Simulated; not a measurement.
## HBr: single-point calculation

System: HBr.
Method: RKS B2PLYP (frozen core)/def2-TZVPP.

The geometry comes from this level: PBE0-D4/def2-TZVP.

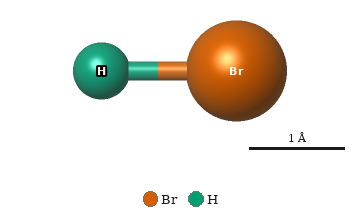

Fig. 1: The structure (ball-and-stick view, seen on its broad side).

**Input**
```yaml
crystal:
  periodic: [false, false, false]
  atoms:
    - {symbol: Br, position_ang: [-0.576800, 1.036003, 2.970725]}
    - {symbol: H, position_ang: [0.066174, 0.800389, 1.726148]}
basis:
  gaussian: {orbitals: def2-TZVPP}
hamiltonian: {xc: {name: B2PLYP}}
```

Launched with:
```bash
dft run in.yaml --threads 4 --pin off --events-out ev --progress --plain --max-ram 9574MiB
```

**Output**
```
Functional definition: B2PLYP
  name "B2PLYP"
  cite "Grimme, J. Chem. Phys. 124, 034108 (2006) doi:10.1063/1.2148954"
  cite "Becke, Phys. Rev. A 38, 3098 (1988) doi:10.1103/PhysRevA.38.3098"
  cite "Lee, Yang & Parr, Phys. Rev. B 37, 785 (1988) doi:10.1103/PhysRevB.37.785"
  parameter a = 0.53
  parameter c = 0.27
  exchange = (1 - a)*b88_x + a*exact_x
  correlation = (1 - c)*lyp_c + c*(mp2_os + mp2_ss)
399 factors; integrals over basis functions are off by at most 1.5e-3 eV
mean field evaluation 1: about -70049.6021 eV, gradient 6.5e0 eV
mean field evaluation 2: about -70049.6181 eV, gradient 6.6e0 eV
mean field evaluation 4: about -70049.7814 eV, gradient 1.1e0 eV
mean field evaluation 8: about -70049.7822 eV, gradient 9.5e-3 eV
mean field evaluation 16: about -70049.7822 eV, gradient 1.6e-6 eV
mean field -70049.78224118 eV, -2574.2820159155 hartree, gradient 1.6e-6 eV, S^2 0.000000; 0 other end points of the search recorded, 0 dependent functions left out
9 core orbitals not correlated: weight in the atoms' cores, before any rotation towards them, 1.000 or more for the frozen orbitals, at most 0.000 for the correlated occupied ones
reference -70049.78234191 eV, -2574.2820196175 hartree; 9, 9 occupied and 44, 44 virtual orbitals, 399 factors
second order -9.24619513 eV of doubles, -0.00000000 eV of singles
Total energy: -70052.27881460 eV, -2574.3737632965 hartree
```

**Results in brief**

```tsv
quantity	value
outcome	converged
total energy	−70052.2788 eV
mean-field energy	−70049.7823 eV
SCF solution under orbital rotations	stable
hardware	4 threads of Arm Neoverse V2, 23 GiB of memory available, shared host
peak memory	0.44 GiB
```

Timing: the run behind this (2 atoms in its input) took 0.35 s of wall time on 4 threads of Arm Neoverse V2. The machine was shared with other jobs. The program was a development build.
